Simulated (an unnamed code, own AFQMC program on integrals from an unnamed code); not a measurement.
# CN (doublet): AFQMC on the coupled-cluster ladder as a free ligand, def2-TZVP, part 2 of 2

unnamed code, Gaussian basis, and an in-house AFQMC program on its integrals; all values are calculated; def2-TZVP, frozen cores. The steps go on from the part before.

## 12. CCSD(T) on UHF

Input file in.yaml:

```yaml
crystal:
  periodic: [false, false, false]
  atoms:
    - {symbol: C, position_ang: [1.245941, -1.603530, 0.724709]}
    - {symbol: N, position_ang: [1.574859, -2.719070, 0.822291]}
basis:
  gaussian: {orbitals: def2-TZVP}
magnetization: {spin_polarized: true, initial_magnetization: 1}
correlation: {method: ccsd_t, electrons: outside_noble_gas, hamiltonian_folder: ham}
```

Launch:

```console
$ dft run in.yaml --threads 2 --pin off --events-out ev --progress --plain --max-ram 34560MiB --backend cuda --devices 0, --max-vram 37GiB
```

What it wrote, cut to the lines that bear on the results:

```text
Functional definition: HF
  name "HF"
  cite "Fock, Z. Phys. 61, 126 (1930) doi:10.1007/BF01340294"
  parent pbe
[...]
393 factors; integrals over basis functions are off by at most 1.3e-3 eV
[...]
mean field -2509.94393568 eV, -92.2387383350 hartree, gradient 3.4e-6 eV, S^2 1.141144; 7 other end points of the search recorded, 0 dependent functions left out
determinant -2509.94393568 eV, -92.2387383350 hartree, with singles and doubles -2518.37088562 eV, -92.5484230334 hartree
determinant -2509.55089122 eV, -92.2242942178 hartree, with singles and doubles -2517.82481132 eV, -92.5283551732 hartree
determinant -2509.49046497 eV, -92.2220735940 hartree, with singles and doubles -2518.32609561 eV, -92.5467770310 hartree
determinant -2509.45068690 eV, -92.2206117769 hartree, with singles and doubles -2517.35322158 eV, -92.5110245699 hartree
determinant -2509.94393568 eV, -92.2387383350 hartree, with singles and doubles -2518.41328042 eV, -92.5499810137 hartree
determinant -2509.55089122 eV, -92.2242942178 hartree, with singles and doubles -2518.35446278 eV, -92.5478195050 hartree
determinant -2509.49046497 eV, -92.2220735940 hartree, with singles and doubles -2518.40466286 eV, -92.5496643242 hartree
2 core orbitals not correlated: weight in the atoms' cores, before any rotation towards them, 1.000 or more for the frozen orbitals, at most 0.000 for the correlated occupied ones
reference -2509.94393568 eV, -92.2387383350 hartree; 5, 4 occupied and 55, 56 virtual orbitals, 393 factors
second order -7.45717356 eV of doubles, -0.00000000 eV of singles
cycle   1  -8.46934261 eV  change    2.1e-6 eV  update   3.4e-6
perturbative correction -0.49476550 eV, -0.0181822967 hartree
Total energy: -2518.90804378 eV, -92.5681632318 hartree
```

Wall time 6 s (1 × NVIDIA H100 80GB HBM3 with 2 threads of AMD EPYC 7R13 (Zen 3), shared host); peak host memory 1.6 GiB.

From the report: ⟨S²⟩ of the determinant 1.141 (pure doublet: 0.75); correlation -8.9641 eV; T1 0.088; largest double amplitude 0.08.

This run also writes the integrals to the folder ham.

## 13. CCSDT(Q) on UHF

in.yaml: that of step 12 with these lines changed.

```diff
@@ -8,2 +8,2 @@
 magnetization: {spin_polarized: true, initial_magnetization: 1}
-correlation: {method: ccsd_t, electrons: outside_noble_gas, hamiltonian_folder: ham}
+correlation: {method: ccsdt_q, electrons: outside_noble_gas}
```

Launched as before.

What it wrote, cut to the lines that bear on the results:

```text
Functional definition: HF
  name "HF"
  cite "Fock, Z. Phys. 61, 126 (1930) doi:10.1007/BF01340294"
  parent pbe
[...]
742 factors; integrals over basis functions are off by at most 1.9e-7 eV
[...]
mean field -2509.94393999 eV, -92.2387384934 hartree, gradient 2.5e-6 eV, S^2 1.141144; 7 other end points of the search recorded, 0 dependent functions left out
determinant -2509.94393999 eV, -92.2387384934 hartree, with singles and doubles -2518.37089197 eV, -92.5484232666 hartree
determinant -2509.55089531 eV, -92.2242943680 hartree, with singles and doubles -2517.82482292 eV, -92.5283555994 hartree
determinant -2509.49046918 eV, -92.2220737485 hartree, with singles and doubles -2518.32610403 eV, -92.5467773404 hartree
determinant -2509.45069099 eV, -92.2206119270 hartree, with singles and doubles -2517.35323116 eV, -92.5110249219 hartree
determinant -2509.94393999 eV, -92.2387384934 hartree, with singles and doubles -2518.41327860 eV, -92.5499809467 hartree
determinant -2509.55089531 eV, -92.2242943680 hartree, with singles and doubles -2518.35446111 eV, -92.5478194438 hartree
determinant -2509.49046918 eV, -92.2220737485 hartree, with singles and doubles -2518.40466016 eV, -92.5496642247 hartree
2 core orbitals not correlated: weight in the atoms' cores, before any rotation towards them, 1.000 or more for the frozen orbitals, at most 0.000 for the correlated occupied ones
reference -2509.94393999 eV, -92.2387384934 hartree; 5, 4 occupied and 55, 56 virtual orbitals, 742 factors
second order -7.45717819 eV of doubles, -0.00000000 eV of singles
cycle   1  -7.49102066 eV  change   -3.4e-2 eV  update   1.3e-1
[...]
cycle  23  -9.02892837 eV  change   -3.4e-7 eV  update   2.4e-7
perturbative correction -0.06304907 eV, -0.0023170106 hartree
Total energy: -2519.03591743 eV, -92.5728625016 hartree
```

Wall time 6 s (1 × NVIDIA H100 80GB HBM3 with 2 threads of AMD EPYC 7R13 (Zen 3), shared host); peak host memory 1.6 GiB.

From the report: ⟨S²⟩ of the determinant 1.141 (pure doublet: 0.75); correlation -9.0920 eV; T1 0.098; largest double amplitude 0.09.

## 14. CCSD(T) on UHF

Input file in.yaml:

```yaml
crystal:
  periodic: [false, false, false]
  atoms:
    - {symbol: C, position_ang: [1.245941, -1.603530, 0.724709]}
    - {symbol: N, position_ang: [1.574859, -2.719070, 0.822291]}
basis:
  gaussian: {orbitals: def2-TZVPP}
magnetization: {spin_polarized: true, initial_magnetization: 1}
correlation: {method: ccsd_t, electrons: outside_noble_gas}
```

The command is unchanged.

What it wrote, cut to the lines that bear on the results:

```text
Functional definition: HF
  name "HF"
  cite "Fock, Z. Phys. 61, 126 (1930) doi:10.1007/BF01340294"
  parent pbe
[...]
393 factors; integrals over basis functions are off by at most 1.3e-3 eV
[...]
mean field -2509.94393568 eV, -92.2387383350 hartree, gradient 3.4e-6 eV, S^2 1.141144; 7 other end points of the search recorded, 0 dependent functions left out
determinant -2509.94393568 eV, -92.2387383350 hartree, with singles and doubles -2518.37088562 eV, -92.5484230334 hartree
determinant -2509.55089122 eV, -92.2242942178 hartree, with singles and doubles -2517.82481132 eV, -92.5283551732 hartree
determinant -2509.49046497 eV, -92.2220735940 hartree, with singles and doubles -2518.32609561 eV, -92.5467770310 hartree
determinant -2509.45068690 eV, -92.2206117769 hartree, with singles and doubles -2517.35322158 eV, -92.5110245699 hartree
determinant -2509.94393568 eV, -92.2387383350 hartree, with singles and doubles -2518.41328042 eV, -92.5499810137 hartree
determinant -2509.55089122 eV, -92.2242942178 hartree, with singles and doubles -2518.35446278 eV, -92.5478195050 hartree
determinant -2509.49046497 eV, -92.2220735940 hartree, with singles and doubles -2518.40466286 eV, -92.5496643242 hartree
2 core orbitals not correlated: weight in the atoms' cores, before any rotation towards them, 1.000 or more for the frozen orbitals, at most 0.000 for the correlated occupied ones
reference -2509.94393568 eV, -92.2387383350 hartree; 5, 4 occupied and 55, 56 virtual orbitals, 393 factors
second order -7.45717356 eV of doubles, -0.00000000 eV of singles
cycle   1  -8.46934261 eV  change    2.1e-6 eV  update   3.4e-6
perturbative correction -0.49476550 eV, -0.0181822967 hartree
Total energy: -2518.90804378 eV, -92.5681632318 hartree
```

Wall time 3.3 s (1 × NVIDIA H100 80GB HBM3 with 2 threads of AMD EPYC 7R13 (Zen 3), shared host); peak host memory 1.6 GiB.

From the report: ⟨S²⟩ of the determinant 1.141 (pure doublet: 0.75); correlation -8.9641 eV; T1 0.088; largest double amplitude 0.08.

## 15. CCSD(T) on UHF

in.yaml: that of step 14 with these lines changed.

```diff
@@ -6,3 +6,3 @@
 basis:
-  gaussian: {orbitals: def2-TZVPP}
+  gaussian: {orbitals: "def2-QZVPP.json"}
 magnetization: {spin_polarized: true, initial_magnetization: 1}
```

Same command.

What it wrote, cut to the lines that bear on the results:

```text
Functional definition: HF
  name "HF"
  cite "Fock, Z. Phys. 61, 126 (1930) doi:10.1007/BF01340294"
  parent pbe
[...]
710 factors; integrals over basis functions are off by at most 8.5e-4 eV
[...]
mean field -2510.04190135 eV, -92.2423385072 hartree, gradient 4.6e-6 eV, S^2 1.141688; 7 other end points of the search recorded, 0 dependent functions left out
determinant -2510.04190135 eV, -92.2423385072 hartree, with singles and doubles -2518.98657852 eV, -92.5710493303 hartree
determinant -2509.65192577 eV, -92.2280071687 hartree, with singles and doubles -2518.46896787 eV, -92.5520274895 hartree
determinant -2509.59034387 eV, -92.2257440757 hartree, with singles and doubles -2518.97043342 eV, -92.5704560087 hartree
determinant -2509.55129823 eV, -92.2243091751 hartree, with singles and doubles -2518.00348640 eV, -92.5349213611 hartree
determinant -2510.04190135 eV, -92.2423385072 hartree, with singles and doubles -2518.96034606 eV, -92.5700853052 hartree
determinant -2509.65192577 eV, -92.2280071687 hartree, with singles and doubles -2518.89952402 eV, -92.5678501362 hartree
determinant -2509.59034387 eV, -92.2257440757 hartree, with singles and doubles -2518.95203606 eV, -92.5697799182 hartree
2 core orbitals not correlated: weight in the atoms' cores, before any rotation towards them, 1.000 or more for the frozen orbitals, at most 0.000 for the correlated occupied ones
reference -2510.04190135 eV, -92.2423385072 hartree; 5, 4 occupied and 107, 108 virtual orbitals, 710 factors
second order -7.99094725 eV of doubles, -0.00000000 eV of singles
cycle   1  -8.91844450 eV  change    2.1e-7 eV  update   5.2e-6
perturbative correction -0.54104194 eV, -0.0198829244 hartree
Total energy: -2519.50138779 eV, -92.5899682220 hartree
```

Run time: 4.6 s. Hardware: 1 × NVIDIA H100 80GB HBM3 with 2 threads of AMD EPYC 7R13 (Zen 3), shared host; peak host memory 1.6 GiB.

From the report: ⟨S²⟩ of the determinant 1.142 (pure doublet: 0.75); correlation -9.4595 eV; T1 0.088; largest double amplitude 0.06.

## 16. Phaseless AFQMC, CISD trial on UHF

It reads the integrals that the CCSD(T) run on this determinant wrote.

Launch:

```console
$ afqmc ham --method phaseless --trial cisd --walkers 4000 --populations 20 --least-time 60 --time-step 0.005 --steps-per-block 50 --equilibration-blocks 56 --max-blocks 4000 --target-error 0.00018 --factor-cut 1e-05 --start spin_pure --seed 6665 --release-times 0.24,0.51,0.99,1.62,2.4 --release-step 0.03 --release-every 3 --taylor-order 6
```

What it wrote:

```text
orbitals 60  electrons 5 4  factors 393 of 393
reference energy -92.23873834 Eh
CCSD correlation -0.31124275 Eh in 16 cycles, weight of the determinant in the CISD state 0.7587
energy of the start -92.521314 Eh
 block  time / (1/Eh)  mean weight  energy / Eh
     1     0.250  0.9998  -92.539811
     2     0.500  0.9998  -92.550285
     3     0.750  1.0002  -92.556502
     4     1.000  1.0000  -92.560556
     5     1.250  0.9998  -92.563499
     6     1.500  1.0001  -92.565309
     7     1.750  0.9999  -92.567285
     8     2.000  0.9997  -92.567039
     9     2.250  1.0002  -92.568685
    10     2.500  0.9997  -92.566807
    13     3.250  0.9999  -92.568985
    19     4.750  0.9997  -92.567932
    25     6.250  0.9998  -92.569932
    31     7.750  0.9999  -92.568747
    37     9.250  1.0003  -92.570941
    43    10.750  0.9998  -92.571594
    49    12.250  0.9999  -92.568942
    55    13.750  1.0000  -92.572024
    61    15.250  0.9999  -92.572879
    67    16.750  1.0003  -92.572606
    73    18.250  0.9998  -92.567533
    79    19.750  0.9999  -92.569663
    85    21.250  1.0000  -92.574874
    91    22.750  0.9999  -92.572306
    97    24.250  0.9999  -92.572794
   103    25.750  0.9998  -92.570856
   109    27.250  1.0000  -92.571133
   115    28.750  1.0000  -92.568902
   121    30.250  0.9996  -92.570742
   127    31.750  0.9996  -92.570139
   133    33.250  1.0004  -92.568218
   139    34.750  0.9995  -92.572887
   145    36.250  0.9999  -92.571967
   151    37.750  0.9999  -92.569454
   157    39.250  0.9999  -92.570721
   163    40.750  0.9997  -92.571739
   169    42.250  0.9997  -92.567266
   175    43.750  1.0003  -92.572841
   181    45.250  0.9999  -92.568973
   187    46.750  1.0000  -92.569300
   193    48.250  0.9998  -92.569895
   199    49.750  0.9996  -92.572502
   205    51.250  0.9999  -92.570504
   211    52.750  1.0000  -92.569103
   217    54.250  1.0000  -92.574159
   223    55.750  0.9998  -92.571296
   229    57.250  1.0002  -92.571113
   235    58.750  0.9999  -92.573379
   241    60.250  1.0002  -92.570142
error from the spread of 20 populations
released: time / (1/Eh)  energy / Eh  error  mean overlap
  0.24  -92.570933  0.000199  0.9988
  0.51  -92.572213  0.000172  0.9940
  0.99  -92.572859  0.000388  0.9926
  1.62  -92.572569  0.000260  0.9884
  2.40  -92.573915  0.000388  0.9788
energy -92.570719 +/- 0.000172 Eh
```

Energy -2518.9776 ± 0.0047 eV. Caveats: constraint bias not in the error.

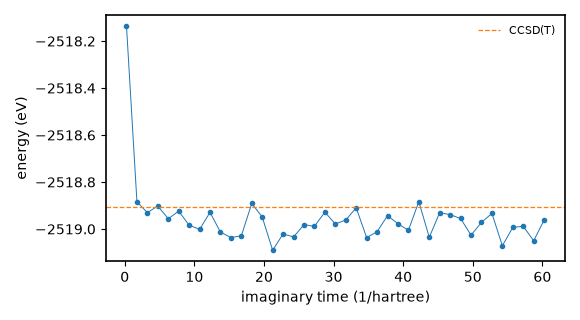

Block energies along the walk.

## 17. Phaseless AFQMC, single-determinant trial on UHF

It reads the integrals that the CCSD(T) run on this determinant wrote.

Launch:

```console
$ afqmc ham --method phaseless --trial hf --walkers 4000 --populations 20 --least-time 40 --time-step 0.005 --steps-per-block 20 --equilibration-blocks 224 --max-blocks 4000 --target-error 0.0009000000000000001 --factor-cut 1e-05 --start spin_pure --seed 9032 --taylor-order 6
```

What it wrote:

```text
orbitals 60  electrons 5 4  factors 393 of 393
reference energy -92.23873834 Eh
CCSD correlation -0.31124275 Eh in 16 cycles, weight of the determinant in the CISD state 0.7587
energy of the start -92.253246 Eh
 block  time / (1/Eh)  mean weight  energy / Eh
     1     0.100  1.0013  -92.344889
     2     0.200  1.0027  -92.402705
     3     0.300  1.0023  -92.441488
     4     0.400  1.0021  -92.467518
     5     0.500  1.0015  -92.490824
     6     0.600  1.0012  -92.506247
     7     0.700  1.0008  -92.512734
     8     0.800  1.0005  -92.523455
     9     0.900  1.0002  -92.534398
    10     1.000  1.0002  -92.538393
    14     1.400  1.0002  -92.556755
    27     2.700  0.9994  -92.566670
    40     4.000  1.0000  -92.566577
    53     5.300  1.0001  -92.568775
    66     6.600  0.9993  -92.578306
    79     7.900  1.0003  -92.579050
    92     9.200  1.0004  -92.570579
   105    10.500  1.0002  -92.563527
   118    11.800  1.0005  -92.575463
   131    13.100  1.0002  -92.571047
   144    14.400  1.0000  -92.567364
   157    15.700  0.9996  -92.583751
   170    17.000  1.0002  -92.576916
   183    18.300  0.9999  -92.572232
   196    19.600  1.0001  -92.576602
   209    20.900  1.0001  -92.582502
   222    22.200  0.9994  -92.574729
   235    23.500  1.0001  -92.584774
   248    24.800  1.0003  -92.584130
   261    26.100  1.0003  -92.574373
   274    27.400  0.9997  -92.580761
   287    28.700  1.0000  -92.576246
   300    30.000  0.9998  -92.569162
   313    31.300  1.0000  -92.580870
   326    32.600  0.9996  -92.580150
   339    33.900  0.9994  -92.573792
   352    35.200  0.9998  -92.578061
   365    36.500  1.0002  -92.575067
   378    37.800  1.0003  -92.573590
   391    39.100  1.0006  -92.580204
   404    40.400  0.9999  -92.576997
   417    41.700  1.0000  -92.567876
   430    43.000  1.0003  -92.577424
   443    44.300  1.0009  -92.578158
   456    45.600  1.0001  -92.573033
   469    46.900  0.9996  -92.583389
   482    48.200  1.0001  -92.579644
   495    49.500  0.9994  -92.576616
   508    50.800  1.0003  -92.575289
   521    52.100  1.0002  -92.572901
error from the spread of 20 populations
energy -92.577412 +/- 0.000883 Eh
```

Energy -2519.1597 ± 0.0240 eV. Caveats: constraint bias not in the error.

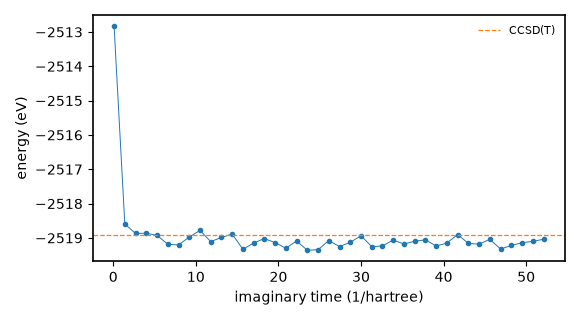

Block energies along the walk.

## 18. Free-projection AFQMC, CISD trial on UHF

It reads the integrals that the CCSD(T) run on this determinant wrote.

Launch:

```console
$ afqmc ham --method free --trial cisd --walkers 4000 --time-step 0.03 --max-blocks 4000 --target-error 0.00036 --factor-cut 1e-05 --seed 1364 --times 0,0.3,0.6,1.2,1.8,2.4,3.6,4.8,6 --taylor-order 8
```

What it wrote:

```text
orbitals 60  electrons 5 4  factors 393 of 393
reference energy -92.23873834 Eh
CCSD correlation -0.31124275 Eh in 16 cycles, weight of the determinant in the CISD state 0.7587
repeat  energy at the last time / Eh  error
    10  -92.576011  0.001895
    20  -92.573702  0.001279
    30  -92.573379  0.001720
    40  -92.572400  0.001337
    50  -92.572080  0.001106
    60  -92.572024  0.001000
    70  -92.572156  0.000930
    80  -92.572263  0.000833
    90  -92.572223  0.000756
time / (1/Eh)  energy / Eh  error  mean overlap
  0.00  -92.549969  0.000071  1.3181
  0.30  -92.563667  0.000087  1.3172
  0.60  -92.567592  0.000099  1.3180
  1.20  -92.570032  0.000121  1.3247
  1.80  -92.570592  0.000147  1.3381
  2.40  -92.571222  0.000192  1.3462
  3.60  -92.571502  0.000293  1.3737
  4.80  -92.571588  0.000475  1.3866
  6.00  -92.572250  0.000739  1.4017
energy -92.572250 +/- 0.000739 Eh
```

Energy -2519.0193 ± 0.0201 eV. Caveats: remainder of the start not in the error; start is not spin pure; error above the target.

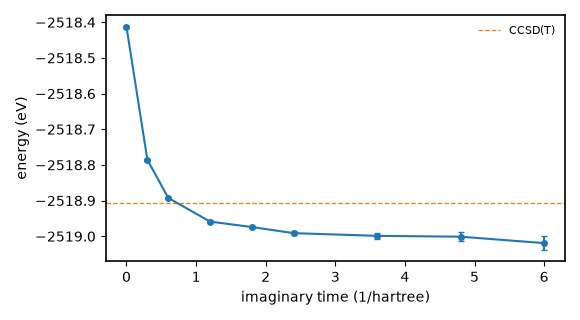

Energy against projection time, with error bars.

## 19. All levels side by side

On the ROHF determinant, counted from CCSDT(Q) (a yardstick, not exact):

| level | energy (eV) | from CCSDT(Q) (kcal/mol) | statistical error (kcal/mol) |
| --- | --- | --- | --- |
| HF | -2509.4881 | +219.81 |  |
| MP2 | -2518.2324 | +18.17 |  |
| CCSD | -2518.4206 | +13.83 |  |
| CCSD(T) | -2518.9550 | +1.50 |  |
| CCSDT(Q) | -2519.0202 | 0.00 |  |
| Phaseless AFQMC, CISD trial, step 0.005, 4000 walkers | -2518.9540 | +1.53 | 0.09 |
| Phaseless AFQMC, single-determinant trial, step 0.005, 4000 walkers | -2518.8235 | +4.53 | 0.56 |

On the UHF determinant, counted from CCSDT(Q) (a yardstick, not exact):

| level | energy (eV) | from CCSDT(Q) (kcal/mol) | statistical error (kcal/mol) |
| --- | --- | --- | --- |
| HF | -2509.9439 | +209.67 |  |
| MP2 | -2517.4011 | +37.70 |  |
| CCSD | -2518.4133 | +14.36 |  |
| CCSD(T) | -2518.9080 | +2.95 |  |
| CCSDT(Q) | -2519.0359 | 0.00 |  |
| Phaseless AFQMC, CISD trial, step 0.005, 4000 walkers | -2518.9776 | +1.34 | 0.11 |
| Phaseless AFQMC, single-determinant trial, step 0.005, 4000 walkers | -2519.1597 | -2.86 | 0.55 |
| Free-projection AFQMC, CISD trial, step 0.03, 4000 walkers | -2519.0193 | +0.38 | 0.46 |

The functionals' totals stand on their own zeros and serve differences with other points: PBE -2520.928 eV; r2SCAN -2522.432 eV; PBE0 -2520.689 eV; B3LYP -2523.828 eV; wB97M-V -2523.011 eV; B2PLYP -2522.014 eV.

## 20. What came out

The summary covers parts 1 to 2.

| quantity | value |
| --- | --- |
| CCSD(T) on ROHF from CCSDT(Q) | +1.50 kcal/mol |
| Phaseless AFQMC, CISD trial on ROHF from CCSDT(Q) | +1.53 ± 0.09 kcal/mol |
| Phaseless AFQMC, single-determinant trial on ROHF from CCSDT(Q) | +4.53 ± 0.56 kcal/mol |
| CCSD(T) on UHF from CCSDT(Q) | +2.95 kcal/mol |
| Phaseless AFQMC, CISD trial on UHF from CCSDT(Q) | +1.34 ± 0.11 kcal/mol |
| Phaseless AFQMC, single-determinant trial on UHF from CCSDT(Q) | -2.86 ± 0.55 kcal/mol |
| Free-projection AFQMC, CISD trial on UHF from CCSDT(Q) | +0.38 ± 0.46 kcal/mol |

What this shows: On ROHF the phaseless walk with the CISD trial lies +1.53 kcal/mol from CCSDT(Q), 17 times its error bar. A single-determinant trial moves the result by +3.01 kcal/mol. On UHF the phaseless walk with the CISD trial lies +1.34 kcal/mol from CCSDT(Q), 12 times its error bar. A single-determinant trial moves the result by -4.20 kcal/mol. Free projection has no constraint; at the last time it gives +0.38 ± 0.46 kcal/mol, and from a start that isn't spin pure other spins can mix in. Error bars are statistical and leave out the constraint, the time step and what remains of the start.
